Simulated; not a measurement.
# Be_i (7-fold void) in Be3N2 (P6_3/mmc), charge +1, part 2 of 3

Wanted: the geometry of Be_i (7-fold void) at charge +1 in Be3N2 (P6_3/mmc), and the states that it brings. We take a cell of 120 host atoms with 1 Be put in.

Plane-wave PAW DFT, PBEsol; relaxation and single points of a defect supercell at fixed charge in a uniform background.

So far: The structure; Relaxing the atoms, PBEsol.

### Step 3. Single point on the relaxed structure

Level of this step: plane-wave PAW DFT, PBEsol; single point of a charged defect supercell on the structure relaxed with PBEsol.

The relaxed structure is kept and the sampling changed to a 2×2×2 shifted mesh. This run also reports how far each state near the gap is spread, and the spin density at the nuclei.

The sampling is now a 2×2×2 shifted mesh.

Input file qp1_M1.point/input.yaml:

```yaml
crystal:
  checkpoint: "../qp1_M1.relax.run"
  host: checkpoint
total_charge: 1
basis:
  ecutwfc: 420
  xc_grid: 2
hamiltonian:
  xc: pbesol
kpoints:
  mp_grid: { grid: [2, 2, 2], shift: [0.5, 0.5, 0.5] }
magnetization:
  spin_polarized: true
  initial_magnetization: 1
  spin_locking: { lock_magnetization: hard }
scf:
  occupations: { method: fermi_dirac, width: 0.01 }
  max_iter: 80
output:
  forces: true
  eigenvalues: true
  charged_corrections:
    epsilon: [4.54, 4.54, 5.47]
    static_epsilon: [11.71, 11.71, 32.82]
    defect_position: [0.5, 0.666667, 0.09025]
  eigenstates: { localisation: true }
  populations: true
  efg: {}
checkpoint:
  read: "../qp1_M1.relax.run"
  write: "../qp1_M1.point.run"
  compress: false
  write_wavefunctions: false
  write_every: 100000
```

Command:

```console
> dft run input.yaml --threads 4 --pin off --max-ram 7536MiB --backend cpu --events-out ev --progress --plain --runs-dir out
```

Numbers of over 12 decimals in the logs are rounded to 6 here.

The program printed:

```text
[...]
crystal.checkpoint: the structure is that of <dir>, a `relax` run, at its step 13: its result, under pbesol at a charge of 1 e; 121 atoms read, 0 with a starting moment; crystal.structure_sha256 for this input is
[...]
Crystal: 121 atoms, lattice volume = 812.349 Å³
Basis set: ecut = 420 eV, 15933 PW (Γ), exchange–correlation on 144×144×144 points (8 copies of the dense FFT grid, shifted against one another)
Bands: 314, of which v1, the nominal top of the filled ones, is band 193 counted from 1 (192 counted from 0)
Symmetry: 1 space group operations
[...]
k-points: 4 of 8 (time reversal used)
[...]
Starting moments: Σ|m| = 1 μB on 121 of 121 sites; this step starts from the density that it was given
[...]
SCF iter   7: F=-24903.539364 eV  HF=-24903.539364 eV  |F-HF|=4.51e-10  |Δ(HF+E_count)|=   3.21e-9  Δρ=2.98e-7 (↑2.98e-7 ↓2.52e-7)  dr2=1.63e-9  dr2_m=1.29e-10  M=1.000 μB ∫|m|=1.048 μB  ethr=1.15e-11  ⟨swp⟩=3.2  Hψ=5234  notcnv=0
SCF 1 converged in 7 iterations: F = -24903.539364 eV  dr2 = 1.63e-9
[...]
SCF converged after 7 iterations
Stability checked in part: among states of this total moment the steps that led to this state did not find it unstable. No probe was made; neither looks for a lower state of another moment (fixed_total_moment; see scf.lower_state_search)
Magnetization: 1.0000 μB (193.0000 up, 192.0000 down)
Absolute magnetization: 1.0497 μB (∫|ρ↑−ρ↓|, with the PAW one-centre terms)
[...]
Per-site moments (μB) at R_I (Å): [(0.000311791, 0.688757), (0.000311154, 0.688721), (0.000327117, 0.688709), [... 118 left out ...]
Free energy (F): -24903.539364 eV
[...]
Internal energy: -24903.539364 eV  (E = F + TS)
E sigma→0 (E₀):  -24903.539364 eV
Fermi energy:    11.219005 (↑ 11.447099, ↓ 9.701988) eV
[...]
--- Forces (eV/Å), atoms counted from 1 ---
  atom   1  Be    -0.00885946    -0.02174521     0.00135442
  atom   2  Be     0.00971927    -0.01865229     0.00388399
  [... 30 atoms left out ...]
  atom  33  Be     0.00559813    -0.07857533    -0.04646202
  [... 17 atoms left out ...]
  atom  51  N      0.05497602     0.00687163     0.04737362
  [... 5 atoms left out ...]
  atom  57  N     -0.00415856     0.07067307    -0.03988632
  [... 33 atoms left out ...]
  atom  91  Be    -0.08424846     0.04746242    -0.04404670
  atom  92  Be     0.09143923     0.04169543    -0.04637477
  [... 4 atoms left out ...]
  atom  97  Be    -0.00067783     0.00534793    -0.04263790
  [... 11 atoms left out ...]
  atom 109  N     -0.05663676     0.00992568     0.03652057
  atom 110  N     -0.00311016    -0.06154174     0.06814440
  [... 5 atoms left out ...]
  atom 116  N     -0.04469861    -0.01965604    -0.03669134
  [... 4 atoms left out ...]
  atom 121  Be    -0.00105004    -0.01623927     0.05459206
  max |Σ_I F_I| component: 6.83e-5 eV/Å
--- PAW observables at the nuclei: V_zz in 10²¹ V/m², potentials from the cell's mean, atoms counted from 1 ---
  [... 64 lines on atoms farther from the defect left out ...]
  atom  33  Be V_zz =    +0.156668   η = 0.7318   by run symmetry: allowed
            electrostatic potential = -243.475996 V   contact ρ = 235.527729 e/Å³   contact ρ_s (e/Å³): all electrons +0.002274, valence +0.019483
  [... 34 lines on atoms farther from the defect left out ...]
  atom  51  N  V_zz =    -0.877363   η = 0.3095   by run symmetry: allowed
[...]
atom  57  N  V_zz =    +1.521229   η = 0.6542   by run symmetry: allowed
[...]
atom  91  Be V_zz =    +0.150841   η = 0.7194   by run symmetry: allowed
[...]
atom  92  Be V_zz =    +0.149618   η = 0.7100   by run symmetry: allowed
[...]
atom  97  Be V_zz =    -0.261071   η = 0.0226   by run symmetry: allowed
[...]
atom 109  N  V_zz =    -0.879168   η = 0.3179   by run symmetry: allowed
[...]
atom 110  N  V_zz =    -0.877595   η = 0.3188   by run symmetry: allowed
[...]
atom 116  N  V_zz =    +1.528050   η = 0.6496   by run symmetry: allowed
[...]
atom 121  Be V_zz =    -0.115232   η = 0.0182   by run symmetry: allowed
[...]
F Makov-Payne    = n/a  (the rows are of the electrons' constant alone; dft place-levels tells what screens the charge)
[...]
--- Band table (eV; the first three rows and the last of 8) ---
[...]
[... further k-points left out ...]
--- Löwdin populations: 121 sites ---
  site symbol       q [e]    m [muB]
     0     Be      0.5208     0.0006
     1     Be      0.5208     0.0006
  [... 30 atoms left out ...]
    32     Be      0.5345     0.0124
  [... 17 atoms left out ...]
    50      N      6.7860     0.0271
  [... 5 atoms left out ...]
    56      N      6.8212     0.0133
  [... 33 atoms left out ...]
    90     Be      0.5348     0.0127
    91     Be      0.5346     0.0126
  [... 4 atoms left out ...]
    96     Be      0.5299     0.0024
  [... 11 atoms left out ...]
   108      N      6.7859     0.0270
   109      N      6.7859     0.0273
  [... 5 atoms left out ...]
   115      N      6.8214     0.0133
  [... 4 atoms left out ...]
   120     Be      0.6654     0.1526
  spilling = 0.050736 (of n_electrons = 385.000000)
```

The job ended after 4.4 min (4 threads of Arm Neoverse V1, shared host; peak memory 5.2 GiB; 16 min of CPU time).

The column dr2 measures how far the density is from self-consistency, as an energy; F and HF (Harris–Foulkes) agree once it is small.

Under PBEsol at a 2×2×2 shifted mesh the largest force component on this structure is 0.09 eV/Å.

From eigenstates.tsv, first k-point; energies on the run's zero. The participation number counts the atoms that a state is spread over, of 121; bands count from 0.

```csv
spin,band,energy (eV),occupation,participation,largest share on,share
down,186,7.287,1.00,58.8,N56,0.03
down,187,7.367,1.00,53.6,N55,0.04
down,188,7.457,1.00,52.3,N89,0.05
down,189,7.501,1.00,54.7,N60,0.04
down,190,7.513,1.00,45.9,N59,0.06
down,191,7.793,1.00,52.2,N89,0.04
down,192,11.716,0.00,18.3,Be121,0.19
down,193,12.371,0.00,99.3,Be94,0.02
down,194,12.431,0.00,88.7,Be94,0.02
down,195,12.673,0.00,76.0,Be17,0.04
down,196,12.993,0.00,95.1,Be105,0.02
up,187,7.363,1.00,53.4,N55,0.04
up,188,7.452,1.00,51.8,N89,0.05
up,189,7.498,1.00,54.5,N60,0.04
up,190,7.507,1.00,45.8,N59,0.06
up,191,7.788,1.00,52.0,N89,0.04
up,192,10.955,1.00,12.0,Be121,0.24
up,193,12.355,0.00,101.6,Be94,0.02
up,194,12.421,0.00,89.0,Be94,0.02
up,195,12.585,0.00,80.6,Be14,0.03
up,196,12.966,0.00,93.1,Be105,0.02
up,197,13.059,0.00,92.7,Be107,0.02
```

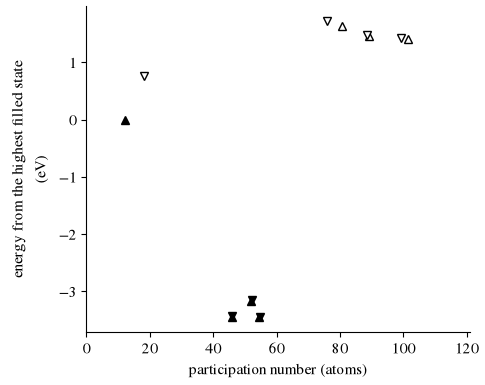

States next to the filling edge at the first k-point: energy against spread. Filled marks are occupied, open marks empty; triangles up and down are the spins.

Under PBEsol at the first k-point of a 2×2×2 shifted mesh, the highest filled state is spin up, spread over 12 of 121 atoms, and the lowest empty one, 0.76 eV above it, is spin down, spread over 18 of 121 atoms.

Löwdin populations of the atoms near the centre, and their excess over far atoms of the same element, which can also hold differences between inequivalent host sites (the log counts sites from 0):

```csv
atom,distance from the centre (Å),electrons,excess
Be121,1.16,0.665,0.147
Be92,1.58,0.535,0.016
Be33,1.58,0.534,0.016
Be91,1.59,0.535,0.016
Be97,1.68,0.530,0.011
N109,1.95,6.786,-0.043
N51,1.96,6.786,-0.043
N110,1.96,6.786,-0.043
```

The largest moments in the atoms' spheres: Be121 0.08, N110 0.03, N51 0.03, N109 0.03, Be91 0.02, Be92 0.02 μB.

Contact couplings A = (2/3) μ0 ge μB gN μN ρs / (2S h), for each element's most abundant magnetic isotope:

```csv
atom,isotope,distance from the centre (Å),contact spin density (e/Å³),A (MHz)
Be121,9Be,1.16,0.471,-43.8
N109,14N,1.95,0.475,22.8
N51,14N,1.96,0.474,22.7
N110,14N,1.96,0.473,22.7
N111,14N,3.38,0.424,20.3
N79,14N,3.38,0.424,20.3
N20,14N,3.37,0.413,19.8
N114,14N,5.16,0.129,6.2
N82,14N,5.16,0.129,6.2
N23,14N,5.16,0.127,6.1
```

(Part 2 of 3 ends here.)

[Logs are printed without paths, hosts, clocks, repeated set-up lines and the standing remarks that a program may print on its own settings, such as how far it seeks lower states.]

[Hosts, paths, dates, database ids (printed as entryN), source tags and the programs' standing remarks are cut or masked in the printed files.]

[A defect's name tells the site on which it was built; relaxed atoms can leave that site.]

[For some hosts the program warned that the k-mesh of the response run may be too coarse for force constants and the static dielectric constant; such warnings are not shown here.]
